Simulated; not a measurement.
**TiSi: energies, forces and stress near the listed structure**

A set of self-consistent runs on TiSi under further strains and shifts, swapped elements, to map its energy surface near the listed cell.

Method: DFT PBEsol, scalar-relativistic, plane waves, PAW.

## (1) The system as given

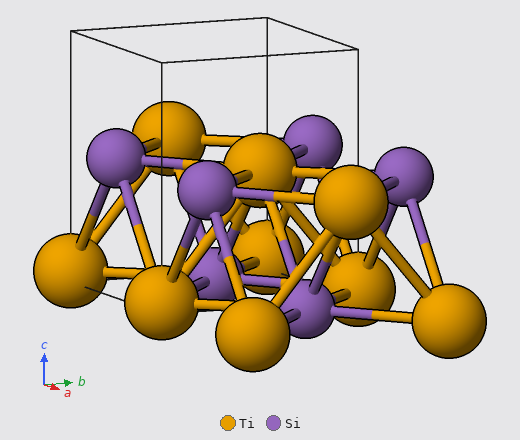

The starting structure, seen slightly off an axis (titanium amber, silicon purple). 2×1×1 cells are drawn. Atoms on the faces are drawn again on the opposite ones. The cell drawn here is the conventional one.

Coordinates:

```
CELL_PARAMETERS angstrom
3.79895 0.00000 0.00000
0.00000 1.80670 2.13948
0.00000 -1.80670 2.13948
ATOMIC_POSITIONS crystal
Ti 0.00000 0.04484 0.04484
Si 0.50000 0.55666 0.55666
```

The structure comes from the Materials Project (structure only).

## (2) One element swapped, cell strained: Si → C, first probe

Against the listed cell: C takes all sites of Si, and lengths are scaled by 0.923 as a first guess of the size; strain xx, yy, zz, yz, xz, xy = +3.0, -5.0, -1.0, +0.0, +0.0, +0.0 %; atoms moved by 0.06 Å root mean square, at most 0.06 Å.

The input, input.yaml:

```yaml
crystal:
  lattice:
    - [3.6093169609, 0.0, 0.0]
    - [0.0, 1.5834765856, 1.9533619425]
    - [0.0, -1.5834765856, 1.9533619425]
  atoms:
    - { symbol: Ti, position: [0.0, 0.0308139077, 0.0308139077] }
    - { symbol: C, position: [0.5, 0.5706860923, 0.5706860923] }
basis:
  ecutwfc: 420
kpoints:
  mp_grid: { grid: [6, 8, 8] }
hamiltonian:
  xc: pbesol
scf:
  occupations: { method: gaussian, width: 0.1 }
output:
  forces: true
  stress: true
  eigenvalues: true
```

Run with:

```sh
$ dft run input.yaml --threads 1 --pin off --max-ram 1331MiB --backend cpu --events-out ev --progress --plain --runs-dir out
```

Standard output (excerpt; [...] marks lines left out):

```text
[...]
SCF converged after 6 iterations
Free energy (F): -2719.274171 eV
[...]
E sigma→0 (E₀):  -2719.272497 eV
Entropy (-TS):   -0.003350 eV (-1.675 meV/atom)
Fermi energy:    13.575375 eV
[...]
--- Forces (eV/Å), atoms counted from 1 ---
  atom   1  Ti     0.00000000     0.00000000    -0.02463802
  atom   2  C      0.00000000     0.00000000     0.02463937
[...]
--- Stress (GPa, compression-positive) ---
      -71.082203       0.000000       0.000000
        0.000000      -8.540956       0.000000
        0.000000       0.000000       7.896112
  P = ⅓ Tr σ = -23.9090 GPa (-239.090 kbar)
--- Band table (eV; the first three rows and the last of 84) ---
  k-point 0: bands = ["-43.0581", "-19.4297", "-18.7786", "-18.5838", "0.6838", "11.1590", "11.1762", "12.2187", "16.3484", "16.4452", "16.8314", "16.9074"]
[...]
```

Wall time 2.8 s (1 thread of an x86-64 CPU, shared host); peak memory 0.37 GiB.

## (3) One element swapped, cell strained: Si → C

Edit input.yaml of step 2 so:

```diff
@@ -11,3 +11,3 @@
 kpoints:
-  mp_grid: { grid: [6, 8, 8] }
+  mp_grid: { grid: [12, 16, 16] }
 hamiltonian:
```

Run with:

```sh
$ dft run input.yaml --threads 1 --pin off --max-ram 1331MiB --backend cpu --events-out ev --progress --plain --runs-dir out
```

Standard output (excerpt; [...] marks lines left out):

```text
Warning: RAYON_NUM_THREADS=1 ignored (pool sized by the plan → 1); use --threads N
[...]
Pseudopotentials: kind: paw
Pseudopotential: Ti, paw, valence charge 12, recommended cutoff 420 eV (normal), Ti.paw
Pseudopotential: C, paw, valence charge 4, recommended cutoff 420 eV (normal), C.paw
Functional definition: PBEsol
[...]
Crystal: 2 atoms, lattice volume = 22.328 Å³
Basis set: ecut = 420 eV, 435 PW (Γ), exchange–correlation on 50×36×36 points (8 copies of the dense FFT grid, shifted against one another)
Bands: 12, of which v1, the nominal top of the filled ones, is band 8 counted from 1 (7 counted from 0)
Symmetry: 4 space group operations
Space group: Amm2 (ITA 38), of the structure as read, at distance tolerance 2.8e-5 Å
k-points: 511 of 3072 (time reversal used)
[...]
SCF iter   1: F=—  HF=-2719.261465 eV  |F-HF|=—  |Δ(HF+E_count)|=         —  Δρ=1.00e-2  dr2=1.46e-2  ethr=1.77e-3  ⟨swp⟩=4.3  Hψ=29919  notcnv=0
[...]
SCF iter   6: F=-2719.255541 eV  HF=-2719.255541 eV  |F-HF|=6.70e-10  |Δ(HF+E_count)|=   2.71e-8  Δρ=2.46e-6  dr2=1.01e-9  ethr=5.46e-10  ⟨swp⟩=2.0  Hψ=21324  notcnv=0
[...]
SCF converged after 6 iterations
Free energy (F): -2719.255541 eV
[...]
E sigma→0 (E₀):  -2719.253803 eV
Entropy (-TS):   -0.003476 eV (-1.738 meV/atom)
Fermi energy:    13.604048 eV
[...]
--- Forces (eV/Å), atoms counted from 1 ---
  atom   1  Ti     0.00000000     0.00000000    -0.03635833
  atom   2  C      0.00000000     0.00000000     0.03635695
[...]
--- Stress (GPa, compression-positive) ---
      -71.573458       0.000000       0.000000
        0.000000      -8.991034       0.000000
        0.000000       0.000000       8.744557
  P = ⅓ Tr σ = -23.9400 GPa (-239.400 kbar)
--- Band table (eV; the first three rows and the last of 511) ---
  k-point 0: bands = ["-43.0536", "-19.4164", "-18.7813", "-18.5813", "0.6806", "11.1619", "11.1724", "12.2159", "16.3533", "16.4403", "16.8267", "16.9159"]
[...]
```

It took 10 s on 1 thread of an x86-64 CPU, shared host; peak memory 0.52 GiB.

## (4) A change within a subgroup

The change: strain xx, yy, zz, yz, xz, xy = -0.2, +5.3, -1.2, +0.0, +0.0, +0.5 %; atoms moved by 0.10 Å root mean square, at most 0.10 Å.

The input, input.yaml:

```yaml
crystal:
  lattice:
    - [3.7923768182, 0.0195645874, 0.0]
    - [0.0093044896, 1.9028313474, 2.1141281502]
    - [-0.0093044896, -1.9028313474, 2.1141281502]
  atoms:
    - { symbol: Ti, position: [0.0, 0.0682061538, 0.0682061538] }
    - { symbol: Si, position: [0.5, 0.5332938462, 0.5332938462] }
basis:
  ecutwfc: 420
kpoints:
  mp_grid: { grid: [12, 16, 16] }
hamiltonian:
  xc: pbesol
scf:
  occupations: { method: gaussian, width: 0.1 }
output:
  forces: true
  stress: true
  eigenvalues: true
```

Run with:

```sh
$ dft run input.yaml --threads 1 --pin off --max-ram 1331MiB --backend cpu --events-out ev --progress --plain --runs-dir out
```

Standard output (excerpt; [...] marks lines left out):

```text
Warning: RAYON_NUM_THREADS=1 ignored (pool sized by the plan → 1); use --threads N
[...]
[... 2 set-up lines as earlier in the session ...]
Pseudopotential: Si, paw, valence charge 4, recommended cutoff 420 eV (normal), Si.paw
[... 1 set-up line as earlier in the session ...]
[...]
Crystal: 2 atoms, lattice volume = 30.511 Å³
Basis set: ecut = 420 eV, 591 PW (Γ), exchange–correlation on 54×40×40 points (8 copies of the dense FFT grid, shifted against one another)
Bands: 12, of which v1, the nominal top of the filled ones, is band 8 counted from 1 (7 counted from 0)
Symmetry: 2 space group operations
Space group: C2 (ITA 5), of the structure as read, at distance tolerance 3.1e-5 Å
k-points: 826 of 3072 (time reversal used)
[...]
SCF iter   1: F=—  HF=-3096.542762 eV  |F-HF|=—  |Δ(HF+E_count)|=         —  Δρ=6.06e-3  dr2=8.30e-3  ethr=1.77e-3  ⟨swp⟩=5.0  Hψ=52967  notcnv=0
[...]
SCF iter   6: F=-3096.540228 eV  HF=-3096.540228 eV  |F-HF|=1.34e-9  |Δ(HF+E_count)|=   1.14e-8  Δρ=2.74e-6  dr2=2.22e-9  ethr=1.63e-10  ⟨swp⟩=1.8  Hψ=31372  notcnv=0
[...]
SCF converged after 6 iterations
Free energy (F): -3096.540228 eV
[...]
E sigma→0 (E₀):  -3096.536864 eV
Entropy (-TS):   -0.006730 eV (-3.365 meV/atom)
Fermi energy:    12.668321 eV
[...]
--- Forces (eV/Å), atoms counted from 1 ---
  atom   1  Ti     0.00000000    -0.00000000    -0.16856962
  atom   2  Si     0.00000000     0.00000000     0.16856984
[...]
--- Stress (GPa, compression-positive) ---
       -6.888431      -1.072523      -0.000000
       -1.072523     -12.050640       0.000000
       -0.000000       0.000000      -7.689352
  P = ⅓ Tr σ = -8.8761 GPa (-88.761 kbar)
--- Band table (eV; the first three rows and the last of 826) ---
  k-point 0: bands = ["-43.8985", "-20.3919", "-20.0337", "-19.9580", "1.2019", "10.3964", "11.2195", "11.4532", "14.2884", "14.7214", "15.4472", "17.4171"]
[...]
```

Wall time 28 s (1 thread of an x86-64 CPU, shared host); peak memory 0.71 GiB.

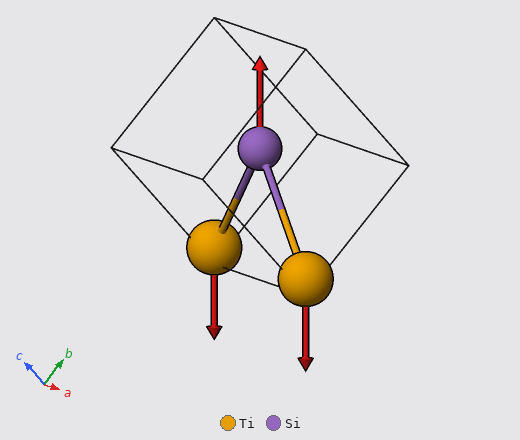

The distorted cell with the forces as red arrows; the longest stands for 0.17 eV/Å.

## (5) Summary of results

| step | case | energy (meV/atom) | pressure (GPa) | largest force (eV/Å) | gap on the mesh (eV) |
| --- | --- | --- | --- | --- | --- |
| 3 | one element swapped, cell strained: Si → C | n/a | -23.9 | 0.04 | 0.00 |
| 4 | a change within a subgroup | +0.0 | -8.9 | 0.17 | 0.00 |

Energies are counted from step 4, with the smearing taken to zero. Other atoms or functionals have another zero of energy (n/a). A gap of 0.00 means none on the mesh at this level.
